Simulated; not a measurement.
# V_H(2) in BaH₂ by PBEsol and r²SCAN

An H vacancy (V_H(2)) in BaH₂ (Pnma), in a supercell of 96 atoms, run with PBEsol and with r²SCAN, both on PBEsol geometries, the first with 2 × 2 × 2 k-points, the second with 1 × 1 × 1 k-points. Chemical potentials are those of the pure elements in each functional. For H this is the H-rich limit, where the defect costs the most; other conditions shift all charge states alike. Each panel has its own valence edge at zero. The table lists the levels that lie inside the gap in both.

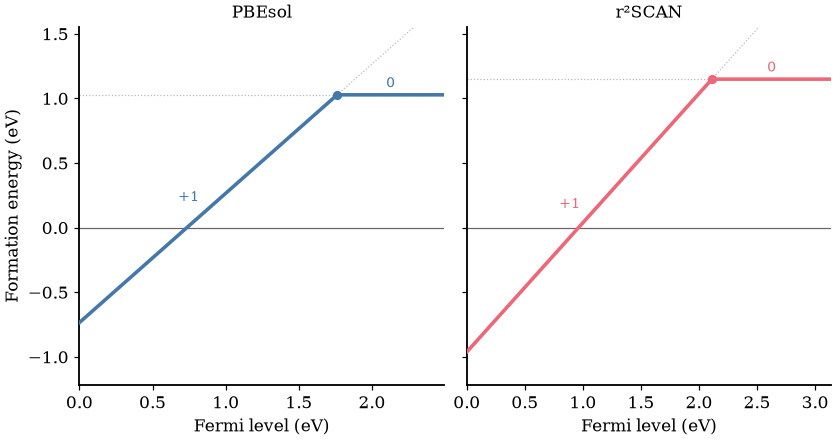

| level above the valence edge (eV) | PBEsol | r²SCAN |
| --- | --- | --- |
| ε(+1/0) | 1.76 | 2.11 |
| gap | 2.49 | 3.14 |

The gap opens from 2.49 eV in PBEsol to 3.14 eV in r²SCAN. Through the gap the lowest state goes +1 → 0 in both. ε(+1/0) moves up by 0.35 eV, counted from each one's valence edge. The k-points differ too, so differences of a tenth of an eV needn't come from the functional. Charge states from +1 to −1 were run. Charges whose carriers would sit in a band of the host aren't drawn. Where a line runs below zero the crystal would take up the defect until the Fermi level has moved. Dotted lines continue the other charge states.

Values given without a source come from calculations.

Wall times in the study that this comes from, which may hold more runs than are used here, all on 4 threads of Arm Neoverse V2, shared host:

| run | level | formula | atoms | charge | k-mesh | cutoff | runs | wall time |
| --- | --- | --- | --- | --- | --- | --- | --- | --- |
| relaxation of atoms | PBEsol | Ba32H63 | 95 | -1 to +1 | 1×1×1 | 420 eV | 2 | 94 s to 2.5 min each |
| relaxation of atoms | PBEsol, spin-polarised | Ba32H63 | 95 | -1 to 0 | 1×1×1 | 420 eV | 2 | 2.9 to 3 min each |
| relaxation of atoms | PBEsol | BaH2 | 24 | 0 | 2×1×2 | 420 eV | 1 | 6.7 s |
| SCF and bands | PBEsol | BaH2 | 12 | 0 | 4×7×4 | 420 eV | 2 | 42 to 44 s each |
| SCF, from a saved state | PBEsol | Ba32H63 | 95 | -1 to +1 | 2×2×2 | 420 eV | 2 | 2.3 to 2.5 min each |
| SCF, from a saved state | PBEsol, spin-polarised | Ba32H63 | 95 | 0 | 2×2×2 | 420 eV | 3 | 6.4 to 7.5 min each |
| SCF and fields at the nuclei, from a saved state | PBEsol, spin-polarised | Ba32H63 | 95 | -1 to 0 | 2×2×2 | 420 eV | 2 | 7.1 to 7.7 min each |
| SCF | PBEsol | BaH2 | 24 | 0 | 4×2×4 | 420 eV | 1 | 11 s |
| place-levels (post-processing) | PBEsol | Ba32H63 | 95 | 0 | – | – | 1 | 0.48 s |
| SCF | r2SCAN | Ba32H63 | 95 | -1 to +1 | 1×1×1 | 500 eV | 2 | 48 to 51 s each |
| SCF | r2SCAN, spin-polarised | Ba32H63 | 95 | -1 to 0 | 1×1×1 | 500 eV | 2 | 2.4 min each |
| SCF | r2SCAN | BaH2 | 24 | 0 | 2×1×2 | 500 eV | 1 | 6.4 s |
| SCF and bands | r2SCAN | BaH2 | 12 | 0 | 4×7×4 | 500 eV | 1 | 79 s |
| place-levels (post-processing) | r2SCAN | Ba32H63 | 95 | 0 | – | – | 1 | 0.26 s |

Each time is that of one step. Some steps read the files of earlier runs, which need not all be listed here.
